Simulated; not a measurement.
# Monolayer ZrSiTe: surface electronic structure, part 2 of 4

Aim: the bands that angle-resolved photoemission would see on monolayer ZrSiTe, and the vacuum level. Spin–orbit coupling is left out of the bands unless a step names it.

DFT, LDA, plane-wave PAW, default files, scalar-relativistic.

So far, gap on the k-mesh (eV): step 2 (the crystal that the slab is cut from) 0.149.

**3. Relaxation**

System of this step: ZrSiTe. The cell holds 6 atoms: 2 Te, 2 Zr and 2 Si. Its edges and angles: a = 3.690 Å, b = 3.690 Å, c = 21.883 Å, α = 90.0°, β = 90.0°, γ = 90.0°. It derives from ZrSiTe. How the cell was made: sheets cut from a layered crystal; 1 sheet. Regions: L1, 1 atom (1 Te); L2, 1 atom (1 Zr); L3, 2 atoms (2 Si); rest, 2 atoms (1 Zr and 1 Te). Vacuum lies along c.

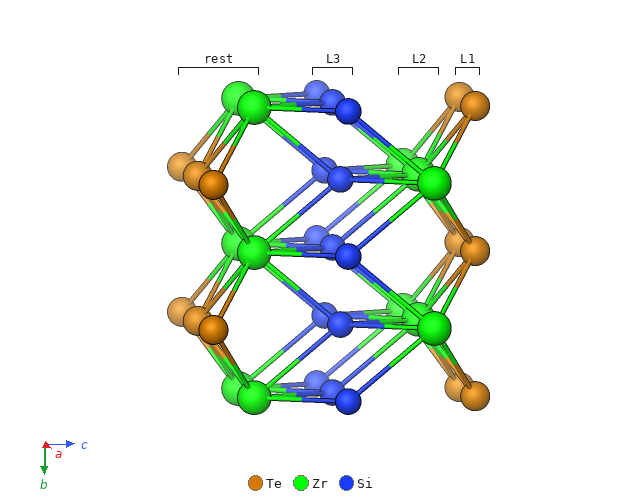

The cell of this step (tellurium orange, zirconium green, silicon blue). 2×2×1 cells are drawn. Some periodic images of atoms are drawn too.

The cut or typed positions aren't at rest, and spectra shift with geometry, so the relaxation comes first. A dispersion term is on. Its parameters are those fitted for PBE, a rough choice beside LDA, which binds strongly by itself.

input.yaml

```yaml
crystal:
  lattice:
    - [3.69, 0.0, 0.0]
    - [0.0, 3.69, 0.0]
    - [0.0, 0.0, 21.8832]
  atoms:
    - { symbol: Te, position: [0.5, 0.0, 0.657271331] }
    - { symbol: Zr, position: [0.0, 0.5, 0.600478906] }
    - { symbol: Si, position: [0.5, 0.5, 0.5] }
    - { symbol: Si, position: [0.0, 0.0, 0.5] }
    - { symbol: Zr, position: [0.5, 0.0, 0.399521094] }
    - { symbol: Te, position: [0.0, 0.5, 0.342728669] }
kpoints:
  mp_grid: { grid: [6, 6, 1] }
scf:
  occupations: { method: fermi_dirac, width: 0.02 }
  n_extra_bands: 8
hamiltonian:
  xc: lda
  pseudopotentials: { kind: paw }
  dispersion: d3bj
output:
  forces: true
  write_potential: true
  volumetric_format: []
relax:
  f_tol: 0.03
  max_steps: 45
```

Started as:

```
$ dft run input.yaml --threads 2 --pin off --max-ram 6144MiB --backend cpu --events-out ev --progress --plain --runs-dir out
```

Numbers of over 12 decimals in the logs are rounded to 6 here.

Output:

```text
Warning: the engine holds no damping parameters fitted to this dispersion correction and functional, so the run takes those fitted to pbe (hamiltonian.dispersion, under Limitations)
[...]
Crystal: 6 atoms, lattice volume = 297.964 Å³
Basis set: ecut = 420 eV, 5825 PW (Γ)
Bands: 40, of which v1, the nominal top of the filled ones, is band 32 counted from 1 (31 counted from 0)
Symmetry: 16 space group operations
[...]
k-points: 10 of 36
[...]
SCF iter   1: F=—  HF=-23033.800147 eV  |F-HF|=—  |Δ(HF+E_count)|=         —  Δρ=4.08e-3  dr2=4.22e-2  ethr=1.77e-3  ⟨swp⟩=9.0  Hψ=1962  notcnv=0  defer=2
[...]
SCF iter   6: F=-23033.797469 eV  HF=-23033.797465 eV  |F-HF|=3.26e-6  |Δ(HF+E_count)|=   9.05e-6  Δρ=3.03e-5  dr2=1.01e-5  ethr=3.52e-8  ⟨swp⟩=11.0  Hψ=3414  notcnv=0
SCF 1 converged in 6 iterations: F = -23033.797469 eV  dr2 = 1.01e-5
[...]
relax step   1: F+E_penalty+E_count = -23033.79746875 eV  Δ(F+E_penalty+E_count) = +0.000e0 eV  max|allowed force component| = 1.474e0 eV/Å  Δτ_max = 0.0000 Å  (6 SCF iters, dr2 threshold 2.25e-5 eV, accepted)
[...]
iter 1 solved again at ethr=5.95e-4 eV; its pass at ethr=3.10e-3 eV (dr2=3.81e-1 eV) is discarded
[...]
SCF iter   6: F=-23033.852526 eV  HF=-23033.852525 eV  |F-HF|=1.03e-6  |Δ(HF+E_count)|=   1.12e-5  Δρ=3.86e-5  dr2=1.29e-5  ethr=1.11e-7  ⟨swp⟩=12.8  Hψ=3818  notcnv=0
SCF 2 converged in 6 iterations: F = -23033.852526 eV  dr2 = 1.29e-5
relax step   2: F+E_penalty+E_count = -23033.85252618 eV  Δ(F+E_penalty+E_count) = -5.506e-2 eV  max|allowed force component| = 1.523e0 eV/Å  Δτ_max = 0.1948 Å  (6 SCF iters, dr2 threshold 1.00e-4 eV, accepted)
SCF iter   1: F=—  HF=-23033.997635 eV  |F-HF|=—  |Δ(HF+E_count)|=         —  Δρ=2.76e-3  dr2=4.05e-2  ethr=1.29e-3  ⟨swp⟩=4.5  Hψ=930  notcnv=0  defer=21
[...]
SCF iter   5: F=-23033.987980 eV  HF=-23033.987982 eV  |F-HF|=1.61e-6  |Δ(HF+E_count)|=   1.44e-5  Δρ=4.14e-5  dr2=8.51e-6  ethr=1.56e-7  ⟨swp⟩=11.4  Hψ=3469  notcnv=0
SCF 3 converged in 5 iterations: F = -23033.987980 eV  dr2 = 8.51e-6
relax step   3: F+E_penalty+E_count = -23033.98798033 eV  Δ(F+E_penalty+E_count) = -1.355e-1 eV  max|allowed force component| = 7.356e-2 eV/Å  Δτ_max = 0.0710 Å  (5 SCF iters, dr2 threshold 1.00e-4 eV, accepted)
SCF iter   1: F=—  HF=-23033.989982 eV  |F-HF|=—  |Δ(HF+E_count)|=         —  Δρ=5.30e-4  dr2=2.66e-3  ethr=3.22e-5  ⟨swp⟩=3.8  Hψ=841  notcnv=0  defer=23
[...]
SCF iter   6: F=-23033.989353 eV  HF=-23033.989353 eV  |F-HF|=2.35e-8  |Δ(HF+E_count)|=   1.61e-9  Δρ=3.21e-6  dr2=5.83e-8  ethr=1.56e-10  ⟨swp⟩=10.7  Hψ=2814  notcnv=0
SCF 4 converged in 6 iterations: F = -23033.989353 eV  dr2 = 5.83e-8
relax step   4: F+E_penalty+E_count = -23033.98935293 eV  Δ(F+E_penalty+E_count) = -1.373e-3 eV  max|allowed force component| = 7.445e-3 eV/Å  Δτ_max = 0.0184 Å  (6 SCF iters, accepted)
NSCF: frozen V_eff on 10 k-points
the band table was solved once a step of the walk had ended and its energy, with any forces and stress, was formed, with the checks that follow a solve (2087 applications of the Hamiltonian). They found nothing against the state; the energy, forces and stress were not computed again (output.eigenvalues in the input reference)
WARN: The output density's exchange-correlation potential varies sharply where the density is thin. Do not read a vacuum level from v_tot or v_xc, or from such a field of the output density. On a cell that repeats whose density bears no net charge and no dipole along the vacuum's axis use v_es (v_loc + v_h of the components); under efield.dipole_correction with no amplitude use v_es + v_field, which holds any externa [...]
SCF converged after 6 iterations
Free energy (F): -23033.989353 eV
[...]
Internal energy: -23033.989353 eV  (E = F + TS)
E sigma→0 (E₀):  -23033.989353 eV
Entropy (-TS):   -0.000000 eV (-0.000 meV/atom)
Fermi energy:    2.376887 eV
[...]
--- Forces (eV/Å), atoms counted from 1 ---
  atom   1  Te    -0.00000000    -0.00000000    -0.00744500
  atom   2  Zr     0.00000000    -0.00000000    -0.00483678
  atom   3  Si     0.00000000     0.00000000     0.00000000
  atom   4  Si    -0.00000000     0.00000000    -0.00000000
  atom   5  Zr    -0.00000000    -0.00000000     0.00483678
  atom   6  Te    -0.00000000    -0.00000000     0.00744500
  max |Σ_I F_I| component: 8.67e-19 eV/Å
--- Band table (eV; the first three rows and the last of 10) ---
  k-point 0: bands = [... 28 lower, 1.1858, 1.1858, 1.5395, 1.5395, 3.5393, 3.7029, 4.2424, 4.3786, ... 4 higher]
  k-point 1: bands = [... 28 lower, 1.0741, 1.1981, 1.2516, 1.7739, 3.5421, 3.5469, 3.9963, 4.7266, ... 4 higher]
  k-point 2: bands = [... 28 lower, 0.9920, 1.1011, 1.2023, 2.0119, 2.7352, 3.1205, 4.6173, 4.7899, ... 4 higher]
  k-point 9: bands = [... 28 lower, 0.2785, 0.2785, 0.8369, 0.8369, 3.9674, 3.9674, 5.6612, 5.6612, ... 4 higher]
--- Relaxed structure (4 steps of the walk, 4 accepted, 0 SCFs on fresh bases) ---
  F+E_penalty+E_count = -23033.98935293 eV   max|allowed force component| = 7.445e-3 eV/Å
  atoms:
    - { symbol: Te, position: [0.500000, 0, 0.652456] }
    - { symbol: Zr, position: [0, 0.500000, 0.594692] }
    - { symbol: Si, position: [0.500000, 0.500000, 0.5] }
    - { symbol: Si, position: [0, 0, 0.5] }
    - { symbol: Zr, position: [0.500000, 0, 0.405308] }
    - { symbol: Te, position: [0, 0.500000, 0.347544] }
```

Wall time 14 s (2 threads of Arm Neoverse V1, shared host); peak memory 0.55 GiB.

Step by step:

| step | energy less that of the first step (eV) | largest force component (eV/Å) |
| --- | --- | --- |
| 1 | 0.0000 | 1.4736 |
| 2 | -0.0551 | 1.5232 |
| 3 | -0.1905 | 0.0736 |
| 4 | -0.1919 | 0.0074 |

The run keeps the 16 symmetry operations that it works with, so distortions that break them were not tested.

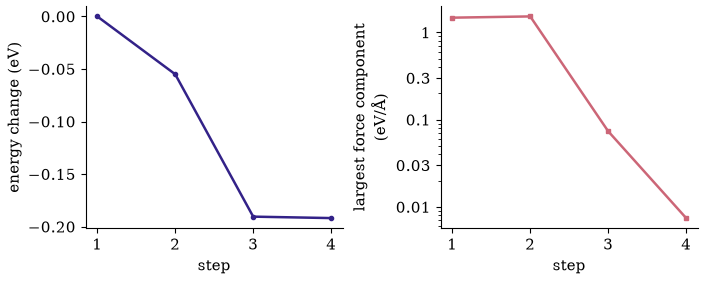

Energy and largest force along the relaxation.

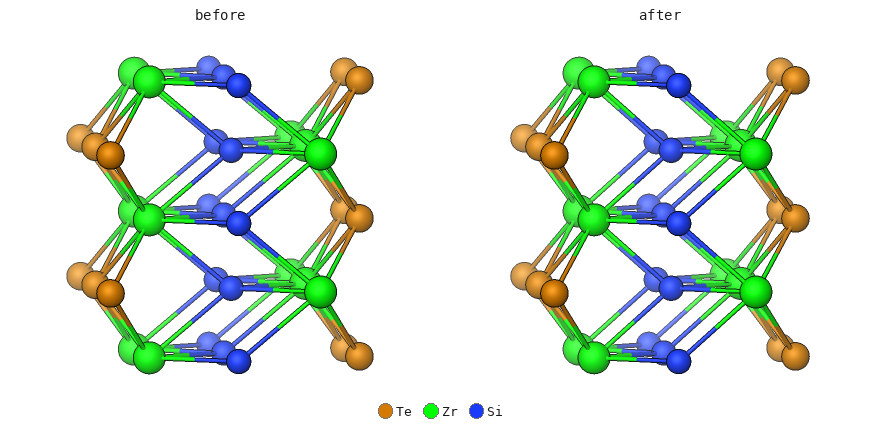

The structure before and after the relaxation, drawn at the same scale.

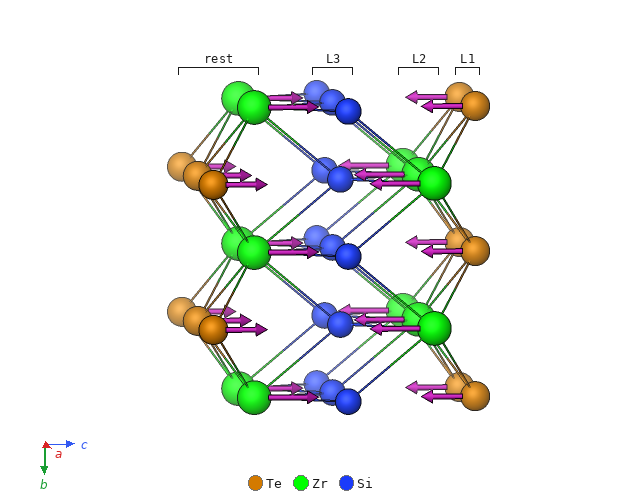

Displacements in the relaxation, exaggerated; the longest in the cell stands for 0.13 Å. 2×2×1 cells are drawn. Some periodic images of atoms are drawn too.

The atoms that moved most (Å):

| atom | dx | dy | dz | length |
| --- | --- | --- | --- | --- |
| Zr2 | 0.000 | 0.000 | -0.127 | 0.127 |
| Zr5 | 0.000 | 0.000 | 0.127 | 0.127 |
| Te6 | 0.000 | 0.000 | 0.105 | 0.105 |
| Te1 | 0.000 | 0.000 | -0.105 | 0.105 |

The relaxed structure:

```cif
data_structure
_symmetry_space_group_name_H-M 'P 1'
_symmetry_Int_Tables_number 1
_cell_length_a 3.6900
_cell_length_b 3.6900
_cell_length_c 21.8832
_cell_angle_alpha 90.000
_cell_angle_beta 90.000
_cell_angle_gamma 90.000
_cell_volume 297.96
loop_
_atom_site_label
_atom_site_type_symbol
_atom_site_fract_x
_atom_site_fract_y
_atom_site_fract_z
_atom_site_occupancy
Te1 Te 0.50000 0.00000 0.65246 1
Zr2 Zr 0.00000 0.50000 0.59469 1
Si3 Si 0.50000 0.50000 0.50000 1
Si4 Si 0.00000 0.00000 0.50000 1
Zr5 Zr 0.50000 0.00000 0.40531 1
Te6 Te 0.00000 0.50000 0.34754 1
```

This step gave:

* free energy: -23033.9894 eV
* Fermi energy: 2.377 eV
* work function, upper face: 4.911 eV
* work function, lower face: 4.911 eV

The relaxation ends 32 meV an atom lower, with a largest force component of 0.0074 eV/Å.

**4. Layer-resolved bands, DOS and potential**

The main run: bands along the zone's path, the projected DOS and the planar potential.

input.yaml

```yaml
crystal:
  lattice:
    - [3.69, 0.0, 0.0]
    - [0.0, 3.69, 0.0]
    - [0.0, 0.0, 21.8832]
  atoms:
    - { symbol: Te, position: [0.5, 0.0, 0.6524555313] }
    - { symbol: Zr, position: [0.0, 0.5, 0.5946922614] }
    - { symbol: Si, position: [0.5, 0.5, 0.5] }
    - { symbol: Si, position: [0.0, 0.0, 0.5] }
    - { symbol: Zr, position: [0.5, 0.0, 0.4053077386] }
    - { symbol: Te, position: [0.0, 0.5, 0.3475444687] }
kpoints:
  mp_grid: { grid: [8, 8, 1] }
scf:
  occupations: { method: fermi_dirac, width: 0.02 }
  n_extra_bands: 9
hamiltonian:
  xc: lda
  pseudopotentials: { kind: paw }
output:
  forces: true
  write_potential: true
  volumetric_format: []
  efg: { contact_densities: true }
  dos:
    projected: true
    de: 0.05
    e_range: [-30, 12]
    method: { smearing: { sigma: 0.12, scheme: gaussian } }
  eigenstates:
    kpoints:
      - [0.5, 0.5, 0.0]
      - [0.475, 0.475, 0.0]
      - [0.45, 0.45, 0.0]
      - [0.425, 0.425, 0.0]
      - [0.4, 0.4, 0.0]
      - [0.375, 0.375, 0.0]
      # [... 40 more points ...]
      - [0.5, 0.42857143, 0.0]
      - [0.5, 0.46428571, 0.0]
    e_range: [-8.0, 6.0]
    unfold:
      supercell_matrix: [[1, 0, 0], [0, 1, 0], [0, 0, 1]]
      layers:
        axis: 3
        edges: [0.164756, 0.449566, 0.449666, 0.550334, 0.550434, 0.835244]
```

Output:

```text
[...]
Crystal: 6 atoms, lattice volume = 297.964 Å³
Basis set: ecut = 420 eV, 5825 PW (Γ)
Bands: 41, of which v1, the nominal top of the filled ones, is band 32 counted from 1 (31 counted from 0)
Symmetry: 16 space group operations
[...]
k-points: 15 of 64
[...]
SCF iter   1: F=—  HF=-23031.535822 eV  |F-HF|=—  |Δ(HF+E_count)|=         —  Δρ=4.10e-3  dr2=7.06e-2  ethr=1.77e-3  ⟨swp⟩=8.3  Hψ=2980  notcnv=0
[...]
SCF iter   7: F=-23031.531744 eV  HF=-23031.531744 eV  |F-HF|=9.79e-10  |Δ(HF+E_count)|=   1.43e-7  Δρ=2.37e-6  dr2=2.24e-8  ethr=1.56e-10  ⟨swp⟩=19.5  Hψ=5311  notcnv=0
SCF 1 converged in 7 iterations: F = -23031.531744 eV  dr2 = 2.24e-8
[...]
SCF converged after 7 iterations
Free energy (F): -23031.531744 eV
[...]
Internal energy: -23031.526686 eV  (E = F + TS)
E sigma→0 (E₀):  -23031.529215 eV
Entropy (-TS):   -0.005058 eV (-0.843 meV/atom)
Fermi energy:    2.500147 eV
[...]
--- Forces (eV/Å), atoms counted from 1 ---
  atom   1  Te     0.00000000     0.00000000     0.13794635
  atom   2  Zr     0.00000000     0.00000000     0.17318241
  atom   3  Si    -0.00000000     0.00000000     0.00000000
  atom   4  Si     0.00000000     0.00000000    -0.00000000
  atom   5  Zr     0.00000000     0.00000000    -0.17318241
  atom   6  Te     0.00000000     0.00000000    -0.13794635
  max |Σ_I F_I| component: 2.78e-17 eV/Å
[...]
atom   1  Te V_zz =    -3.718252   η = 0.0000   by run symmetry: allowed
            electrostatic potential = -8640.627471 V   contact ρ = 1462944.628793 e/Å³
  atom   2  Zr V_zz =    +2.324475   η = 0.0000   by run symmetry: allowed
            electrostatic potential = -5916.089438 V   contact ρ = 488368.720075 e/Å³
  atom   3  Si V_zz =    -6.444288   η = 0.0000   by run symmetry: allowed
            electrostatic potential = -1354.674581 V   contact ρ = 12693.481338 e/Å³
  atom   4  Si V_zz =    -6.444288   η = 0.0000   by run symmetry: allowed
            electrostatic potential = -1354.674581 V   contact ρ = 12693.481338 e/Å³
  atom   5  Zr V_zz =    +2.324475   η = 0.0000   by run symmetry: allowed
            electrostatic potential = -5916.089438 V   contact ρ = 488368.720075 e/Å³
  atom   6  Te V_zz =    -3.718252   η = 0.0000   by run symmetry: allowed
            electrostatic potential = -8640.627471 V   contact ρ = 1462944.628793 e/Å³
--- Band table (eV; the first three rows and the last of 15) ---
  k-point 0: bands = [... 28 lower, 1.1922, 1.1922, 1.5440, 1.5440, 3.5241, 3.6928, 4.2420, 4.3797, ... 5 higher]
  k-point 1: bands = [... 28 lower, 1.1324, 1.1694, 1.3694, 1.6857, 3.6907, 3.7942, 3.8227, 4.3471, ... 5 higher]
  k-point 2: bands = [... 28 lower, 0.9334, 1.0241, 1.2019, 1.9279, 3.1133, 3.3364, 4.3240, 4.6750, ... 5 higher]
  k-point 14: bands = [... 28 lower, 0.2783, 0.2783, 0.8179, 0.8179, 3.9639, 3.9639, 5.6616, 5.6616, ... 5 higher]
```

Run time: 23 s. Hardware: 2 threads; peak memory 0.72 GiB; 46 s of CPU time.

Numbers from this step:

| Quantity | Value |
| --- | --- |
| free energy | -23031.5317 eV |
| energy at zero smearing | -23031.5292 eV |
| smearing term TS | 0.005058 eV |
| Fermi energy | 2.500 eV |
| zero of energy | Fermi level |
| share of occupied states in no projected shell | 0.0069 of the occupied states in the window |
| DOS at the Fermi level | 2.859 states/eV/cell |
| work function, upper face | 4.791 eV |
| work function, lower face | 4.791 eV |

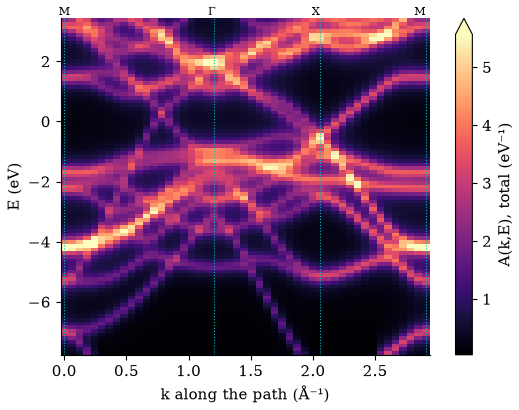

A(k,E), total over k along the path and E. Zero: Fermi level.

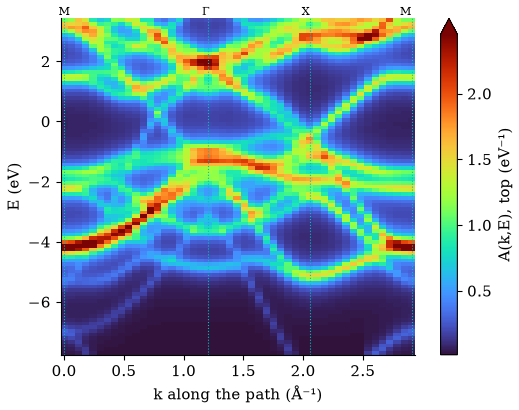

A(k,E), top over k along the path and E. Zero: Fermi level.

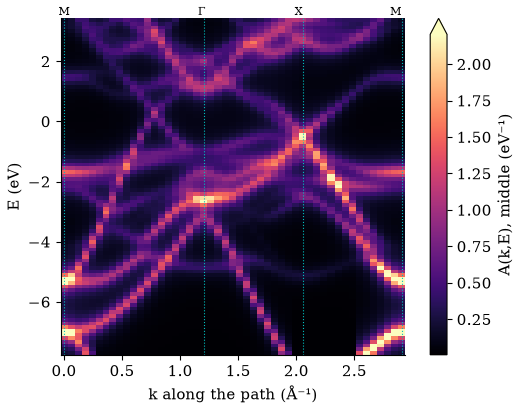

A(k,E), middle over k along the path and E. Zero: Fermi level.

Peaks of A(k,E) at the labelled points: for each region the eleven nearest the zero at most, each over 6 % of that point's highest, and the highest may be left out; weight and spread sum the levels within three half widths or 0.3 eV, so near peaks share levels. Peaks of the spectral function, the first 40 of 64 rows:

| point | weight on | E (eV) | A (1/eV) | weight near the peak | rms spread of levels (eV) |
| --- | --- | --- | --- | --- | --- |
| M | total | -7 | 3.272 | 2 | 0 |
| M | total | -5.28 | 3.45 | 2 | 0 |
| M | total | -4.18 | 6.452 | 4 | 0.023 |
| M | total | -2.22 | 3.675 | 4 | 0.27 |
| M | total | -1.7 | 3.648 | 4 | 0.27 |
| M | total | 1.46 | 3.302 | 2 | 0 |
| M | total | 3.16 | 3.654 | 2 | 0 |
| M | top | -7 | 0.307 | 0.177 | 0 |
| M | top | -5.28 | 0.401 | 0.18 | 0 |
| M | top | -4.18 | 3.145 | 1.983 | 0.023 |
| M | top | -2.22 | 1.57 | 1.439 | 0.262 |
| M | top | -1.7 | 1.078 | 1.439 | 0.262 |
| M | top | 1.46 | 1.4 | 0.847 | 0 |
| M | top | 3.16 | 1.74 | 0.963 | 0 |
| M | middle | -7 | 2.656 | 1.645 | 0 |
| M | middle | -5.3 | 2.647 | 1.639 | 0 |
| M | middle | -1.68 | 1.496 | 1.119 | 0.212 |
| M | middle | 1.46 | 0.501 | 0.304 | 0 |
| M | middle | 3.18 | 0.173 | 0.075 | 0 |
| Γ | total | -4.84 | 1.725 | 1 | 0 |
| Γ | total | -3.62 | 2.126 | 2 | 0.222 |
| Γ | total | -3.2 | 2.369 | 4 | 0.431 |
| Γ | total | -2.62 | 3.767 | 3 | 0.274 |
| Γ | total | -1.7 | 3.344 | 4 | 0.27 |
| Γ | total | -1.3 | 4.612 | 5 | 0.274 |
| Γ | total | -0.98 | 4.327 | 4 | 0.176 |
| Γ | total | 1.14 | 3.277 | 2 | 0.084 |
| Γ | total | 1.98 | 6.681 | 5 | 0.114 |
| Γ | top | -4.84 | 0.66 | 0.384 | 0 |
| Γ | top | -3.64 | 0.904 | 0.748 | 0.214 |
| Γ | top | -3.22 | 0.685 | 0.748 | 0.214 |
| Γ | top | -2.62 | 0.693 | 0.57 | 0.29 |
| Γ | top | -1.3 | 2.099 | 2.14 | 0.249 |
| Γ | top | -0.98 | 1.915 | 1.859 | 0.176 |
| Γ | top | 1.14 | 1.054 | 0.592 | 0.084 |
| Γ | top | 1.96 | 2.847 | 2.189 | 0.117 |
| Γ | middle | -4.84 | 0.404 | 0.23 | 0 |
| Γ | middle | -3.18 | 1.008 | 1.907 | 0.284 |
| Γ | middle | -2.62 | 2.379 | 1.857 | 0.249 |
| Γ | middle | -1.7 | 0.944 | 0.62 | 0.161 |

The DOS has structure finer than the step of the table below, so its rows give means over 2.5 eV, whole bins alone (the curve runs from -28.9 to 3.27 eV). Peaks (eV: height): total -27.02: 43.7, -2.02: 7.88, 2.88: 8.82; Te 5p -3.42: 2.98, -2.92: 3.13, -2.02: 3.75, -1.23: 2.67; Zr 4d -1.52: 3.10, 0.07: 2.26, 1.27: 2.86, 2.88: 6.34; Si 3p -4.62: 1.45, -2.83: 1.62, -2.12: 1.65, -1.62: 2.40; Te 5s -11.62: 1.78, -11.03: 3.95.

* holds the states left over by the projection beside any projected weight of its own. Table of DOS by E, zero at the Fermi level; means over each step; 7 of 10 lines; values in states/eV/cell:

| E (eV) | total | Te 5p | Zr 4d | Si 3p | Te 5s | Si 3s | Zr 5s |
| --- | --- | --- | --- | --- | --- | --- | --- |
| -27.5 | 4.80 | 0.0326 | 0.00381 | 0.0433 | 0.00723 | 0.00890 | 0.00429 |
| -25.0 | 0 | 0 | 0 | 0 | 0 | 0 | 0 |
| -22.5 | 0 | 0 | 0 | 0 | 0 | 0 | 0 |
| -20.0 | 0 | 0 | 0 | 0 | 0 | 0 | 0 |
| -17.5 | 0 | 0 | 0 | 0 | 0 | 0 | 0 |
| -15.0 | 0 | 0 | 0 | 0 | 0 | 0 | 0 |
| -12.5 | 0.714 | 0.0106 | 0.0245 | 0.0133 | 0.507 | 0.0170 | 0.135 |
| -10.0 | 1.45 | 0.0174 | 0.141 | 0.118 | 0.786 | 0.320 | 0.0533 |
| -7.5 | 0.718 | 0.00663 | 0.102 | 0.195 | 0.00166 | 0.379 | 0.0234 |
| -5.0 | 2.13 | 0.895 | 0.391 | 0.465 | 0.0351 | 0.168 | 0.139 |
| -2.5 | 5.06 | 2.09 | 1.53 | 1.13 | 0.0523 | 0.0894 | 0.0700 |
| 0.0 | 2.41 | 0.519 | 1.32 | 0.390 | 0.0207 | 0.0456 | 0.0165 |

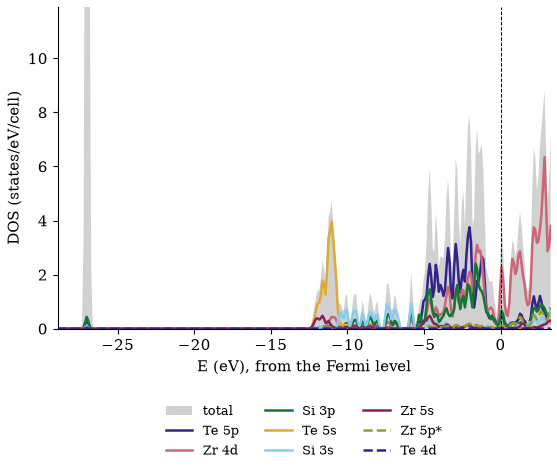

DOS against E. The peaks of deep states run off the scale.

(Continued in part 3 of 4.)

[Logs are printed without paths, hosts, clocks, repeated set-up lines and the standing remarks that a program may print on its own settings, such as how far it seeks lower states.]

[Hosts, paths, dates, database ids (printed as entryN), source tags and the programs' standing remarks are cut or masked in the printed files.]

[Maps of the electrostatic potential energy from the program leave out the sawtooth potential of an applied field or a dipole correction, so their vacuum need not be flat; work functions include it.]
